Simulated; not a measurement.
# InSe (P-6m2): converging the G0W0 gap, part 2 of 2

How do accuracy and time trade against each other in G0W0 on InSe (P-6m2)?

G0W0 on LDA, plane waves, PAW; PAW set soft_1. Known limits of the many-body steps: not at the basis limit; no spin-orbit coupling; coarse k mesh.

So far. Step 4 (1068 empty bands, screening to 150 eV): Against the run with 6×6×2 mesh, 496 empty bands, screening to 90 eV, PAW set soft_1 files, the gap moves by +0.004 eV.

### Step 5. Changing the k mesh: 6×6×1 mesh, 496 empty bands, screening to 90 eV, PAW set soft_1 files

A second mesh at equal bands and cutoff isolates the sampling error. Bands and cutoff differ from the step before, so it is read against an earlier run that matches them.

File input.yaml:

```yaml
crystal:
  lattice:
    - [4.0473293151, 0.0, 0.0]
    - [-2.0236646576, 3.5050900044, 0.0]
    - [0.0, 0.0, 18.05206491]
  atoms:
    - { symbol: In, position: [0.0, 0.0, 0.57739368] }
    - { symbol: In, position: [0.0, 0.0, 0.42260632] }
    - { symbol: In, position: [0.33333333, 0.66666667, 0.92260951] }
    - { symbol: In, position: [0.33333333, 0.66666667, 0.07739049] }
    - { symbol: Se, position: [0.66666667, 0.33333333, 0.85300007] }
    - { symbol: Se, position: [0.66666667, 0.33333333, 0.14699993] }
    - { symbol: Se, position: [0.33333333, 0.66666667, 0.64701572] }
    - { symbol: Se, position: [0.33333333, 0.66666667, 0.35298428] }
kpoints:
  mp_grid: { grid: [6, 6, 1] }
hamiltonian:
  xc: lda
  pseudopotentials: { kind: paw, paw: { folder: soft_1 }, xc_functional: pbe }
scf:
  occupations: { method: fixed }
gw:
  n_empty_bands: 496
  ecut_chi: 90
  qp_bands: [v2, c2]
  qp_kpoints: band_edges
  screening: { model: contour_deformation }
```

Launch:

```console
dft run input.yaml --threads 3 --pin off --max-ram 92160MiB --backend cuda --events-out ev --progress --plain --runs-dir out --devices 1 --max-vram 13GiB
```

Numbers of over 12 decimals in the logs are rounded to 6 here.

The log of the run:

```text
GPUs: using 1 of 1 available (devices: 1).
[...]
GPU FFT provider: cuFFT
GPU libraries: cuBLAS 13.8.2, cuFFT 12.4.0, cuSOLVER 12.3.4
Crystal: 8 atoms, lattice volume = 256.091 Å³
Basis set: ecut = 420 eV, 4981 PW (Γ)
Bands: 70, of which v1, the nominal top of the filled ones, is band 58 counted from 1 (57 counted from 0)
Symmetry: 12 space group operations
[...]
k-points: 7 of 36 (time reversal used)
[...]
4    60      7.9512   -11.1487    -3.7015   -15.6773  0.7130     8.6231     8.7783  root ?
     6    57      3.9116   -14.8784     1.4326   -13.1480  0.7085     3.5979     3.6139  root
     6    58      3.9502   -15.0036     1.4439   -13.2651  0.7078     3.6401     3.6557  root
     6    59      7.5628    -6.8895    -3.4969   -10.6755  0.7324     7.8668     7.8520  root
     6    60      7.5744    -6.9019    -3.4895   -10.6777  0.7323     7.8751     7.8607  root
[key lines of the parts left out:]
SCF converged after 10 iterations
Free energy (F): -43365.488545 eV
Fermi energy:    5.492917 eV
```

It took 21 s on 1 × NVIDIA H100 80GB HBM3 (shared by 6 runs) with 3 threads of AMD EPYC 7R13 (Zen 3), shared host; peak memory 1.8 GiB; 21 s of CPU time.

Numbers from this step:

| Property | Result |
| --- | --- |
| bands summed | 554 |
| RPA ε∞ on this mesh (eigenvalues) | 8.436, 8.436, 16.64 |
| plane waves in the screening matrix | 501 |
| G0W0 gap on the mesh | 1.187 eV |
| k of the valence top | 0, 0, 0 |
| k of the conduction bottom | 0, 0, 0 |
| starting gap on the mesh | 0.4983 eV |
| least direct G0W0 gap on the computed points | 1.187 eV |

Against the run with 6×6×2 mesh, 496 empty bands, screening to 90 eV, PAW set soft_1 files, the gap moves by −0.26 eV.

### Step 6. Changing the frequency model: 6×6×2 mesh, 496 empty bands, screening to 90 eV, plasmon pole, PAW set soft_1 files

A plasmon pole stands in for the full frequency dependence of the screening; this run shows what that costs in accuracy.

input.yaml: that of step 5 with these lines changed.

```diff
@@ -15,3 +15,3 @@
 kpoints:
-  mp_grid: { grid: [6, 6, 1] }
+  mp_grid: { grid: [6, 6, 2] }
 hamiltonian:
@@ -26,2 +26,2 @@
   qp_kpoints: band_edges
-  screening: { model: contour_deformation }
+  screening: { model: godby_needs }
```

The log of the run:

```text
GPUs: using 1 of 1 available (devices: 1).
[...]
GPU FFT provider: cuFFT
GPU libraries: cuBLAS 13.8.2, cuFFT 12.4.0, cuSOLVER 12.3.4
Crystal: 8 atoms, lattice volume = 256.091 Å³
Basis set: ecut = 420 eV, 4981 PW (Γ)
Bands: 70, of which v1, the nominal top of the filled ones, is band 58 counted from 1 (57 counted from 0)
Symmetry: 12 space group operations
[...]
k-points: 14 of 72 (time reversal used)
[...]
1    60      6.5349   -11.0356    -2.8477   -14.4910  0.7965     7.1443     7.1426  root
[...]
13    57      3.9136   -14.8631     1.2838   -13.1578  0.7879     3.4910     3.4921  root
    13    58      4.0154   -15.5454     1.4572   -13.6811  0.7842     3.6072     3.6084  root
    13    59      7.5157    -7.0649    -3.4356   -10.8689  0.8059     7.8851     7.8842  root
    13    60      7.5867    -6.9941    -3.4373   -10.7735  0.8050     7.9296     7.9288  root
[key lines of the parts left out:]
SCF converged after 10 iterations
Free energy (F): -43365.497214 eV
Fermi energy:    5.491006 eV
```

It took 95 s on 1 × NVIDIA H100 80GB HBM3 (shared by 6 runs) with 3 threads; peak memory 3.7 GiB.

Numbers from this step:

| Item | Value |
| --- | --- |
| bands summed | 554 |
| plasmon-pole fit frequency | 24.99 eV |
| RPA ε∞ on this mesh (eigenvalues) | 8.124, 8.124, 10.80 |
| plane waves in the screening matrix | 501 |
| G0W0 gap on the mesh | 1.413 eV |
| k of the valence top | 0, 0, 0 |
| k of the conduction bottom | 0, 0, 0 |
| starting gap on the mesh | 0.4998 eV |
| least direct G0W0 gap on the computed points | 1.413 eV |

Against the run with 6×6×2 mesh, 496 empty bands, screening to 90 eV, PAW set soft_1 files, the gap moves by −0.04 eV.

### Step 7. Changing the files: 6×6×2 mesh, 496 empty bands, screening to 90 eV, hard PAW files

Other atomic data (hard PAW) test the pseudisation: the cutoff goes from 420 to 710 eV and the valence electrons from 116 to 148, which opens shells that were frozen.

This step: G0W0 on LDA, plane waves, PAW.

input.yaml: that of step 6 with these lines changed.

```diff
@@ -18,3 +18,3 @@
   xc: lda
-  pseudopotentials: { kind: paw, paw: { folder: soft_1 }, xc_functional: pbe }
+  pseudopotentials: { kind: paw, source: dft }
 scf:
@@ -26,2 +26,2 @@
   qp_kpoints: band_edges
-  screening: { model: godby_needs }
+  screening: { model: contour_deformation }
```

The log of the run:

```text
GPUs: using 1 of 1 available (devices: 1).
[...]
GPU FFT provider: cuFFT
GPU libraries: cuBLAS 13.8.2, cuFFT 12.4.0, cuSOLVER 12.3.4
Crystal: 8 atoms, lattice volume = 256.091 Å³
Basis set: ecut = 710 eV, 11017 PW (Γ)
Bands: 89, of which v1, the nominal top of the filled ones, is band 74 counted from 1 (73 counted from 0)
Symmetry: 12 space group operations
[...]
k-points: 14 of 72 (time reversal used)
[...]
7    76      8.2835    -8.8020    -3.3119   -12.7516  0.7657     8.8169     8.9211  root ?
[...]
13    73      5.1401   -14.8740     1.3571   -13.1677  0.7386     4.7768     4.7910  root
    13    74      5.2420   -15.5521     1.5192   -13.6875  0.7328     4.8832     4.8967  root
    13    75      8.7427    -7.0701    -3.4375   -10.8761  0.7668     9.1282     9.1112  root
    13    76      8.8137    -6.9991    -3.4308   -10.7805  0.7649     9.1783     9.1642  root
[key lines of the parts left out:]
SCF converged after 10 iterations
Free energy (F): -56842.540891 eV
Fermi energy:    6.717596 eV
```

Run time: 2.3 min. Hardware: 1 × NVIDIA H100 80GB HBM3 (shared by 6 runs) with 3 threads; peak memory 3.6 GiB.

This step gave:

- bands summed: 570
- RPA ε∞ on this mesh (eigenvalues): 8.128, 8.128, 10.77
- plane waves in the screening matrix: 501
- G0W0 gap on the mesh: 1.440 eV
- k of the valence top: 0, 0, 0
- k of the conduction bottom: 0, 0, 0
- starting gap on the mesh: 0.5007 eV
- least direct G0W0 gap on the computed points: 1.440 eV

Against the run with 6×6×2 mesh, 496 empty bands, screening to 90 eV, PAW set soft_1 files, the gap moves by −0.009 eV.

### Step 8. The runs together

Times are wall times on 1 × NVIDIA H100 80GB HBM3 (shared by 6 runs) with 3 threads of AMD EPYC 7R13 (Zen 3), shared host, good to a factor of about two.

```csv
mesh,files,frequency,bands summed,cutoff (eV),start (eV),G0W0 (eV),time,host memory (GiB)
6×6×2,PAW set soft_1,contour deformation,233,45,0.500,1.307,26 s,1.5
6×6×2,PAW set soft_1,contour deformation,554,90,0.500,1.449,76 s,2.6
6×6×2,PAW set soft_1,contour deformation,1126,150,0.500,1.454,5.3 min,5.8
6×6×1,PAW set soft_1,contour deformation,554,90,0.498,1.187,21 s,1.8
6×6×2,PAW set soft_1,plasmon pole,554,90,0.500,1.413,95 s,3.7
6×6×2,hard PAW,contour deformation,570,90,0.501,1.440,2.3 min,3.6
```

How the two edges are built up, in eV (the quasiparticle level is the starting level plus Σx plus Σc less Vxc):

```csv
run,edge,start,Σx,Σc,Vxc,Z,QP
233 bands,valence top,5.49,-16.27,1.45,-14.91,0.75,5.59
233 bands,conduction bottom,5.99,-10.01,-2.66,-13.58,0.77,6.90
554 bands,valence top,5.49,-16.27,1.09,-14.91,0.74,5.23
554 bands,conduction bottom,5.99,-10.01,-2.89,-13.58,0.77,6.67
1126 bands,valence top,5.49,-16.27,0.78,-14.91,0.74,4.92
1126 bands,conduction bottom,5.99,-10.01,-3.19,-13.58,0.77,6.37
```

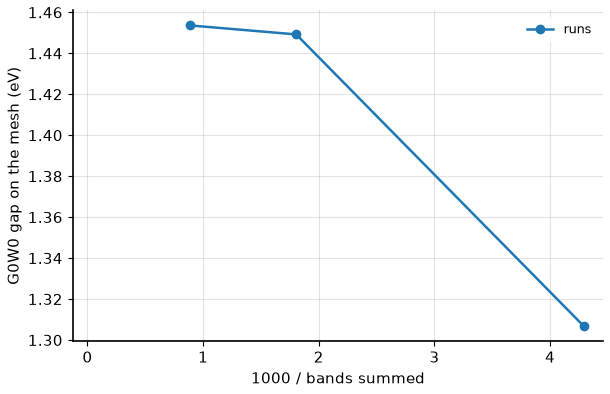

The gap against one over the number of bands.

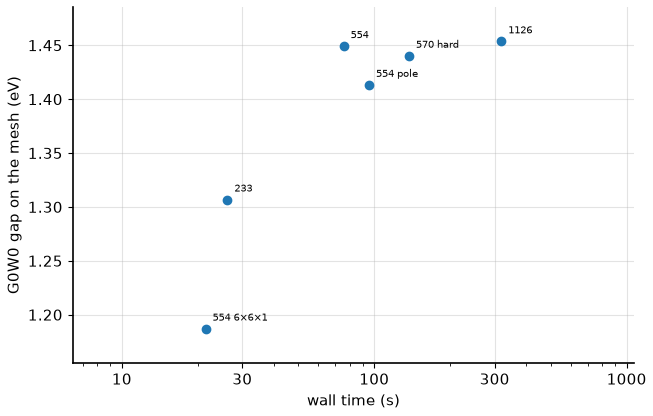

Result against wall time.

### Step 9. What came out

```json
{"233 bands, 45 eV": "1.307 eV", "554 bands, 90 eV": "1.449 eV", "1126 bands, 150 eV": "1.454 eV", "mesh and start": "6×6×2, LDA"}
```

In words: From 233 to 1126 bands the gap moves by +0.15 eV while the time grows 12-fold. Σc changes by −0.67 eV at the valence top and −0.53 eV at the conduction bottom, so the levels themselves move more than the gap between them. On the 6×6×1 mesh in place of 6×6×2 the gap differs by −0.26 eV, of which −0.001 eV is already in the start. The plasmon-pole model gives −0.04 eV against contour deformation, 4 % of the correction, and saved no time in this program. Hard PAW files move the gap by −0.01 eV at equal bands and cutoff, +0.001 eV of it in the start. The many-body steps are scalar-relativistic: spin-orbit coupling is not in them. The program marks a band-edge row as in doubt, so the gap is less sure than its digits.

[Paths, hosts, dates, memory and timing lines, banners, echoed tables and standing remarks are left out of the program output.]

[Logs are printed without paths, hosts, clocks, repeated set-up lines and the standing remarks that a program may print on its own settings, such as how far it seeks lower states.]

[Runs of the session that timed out or met a known fault of the program may be left out.]

[Cells called generated may have been cut or substituted from an entry of the Crystallography Open Database or the Materials Project.]

[Hosts, paths, dates, database ids (printed as entryN), source tags and the programs' standing remarks are cut or masked in the printed files.]
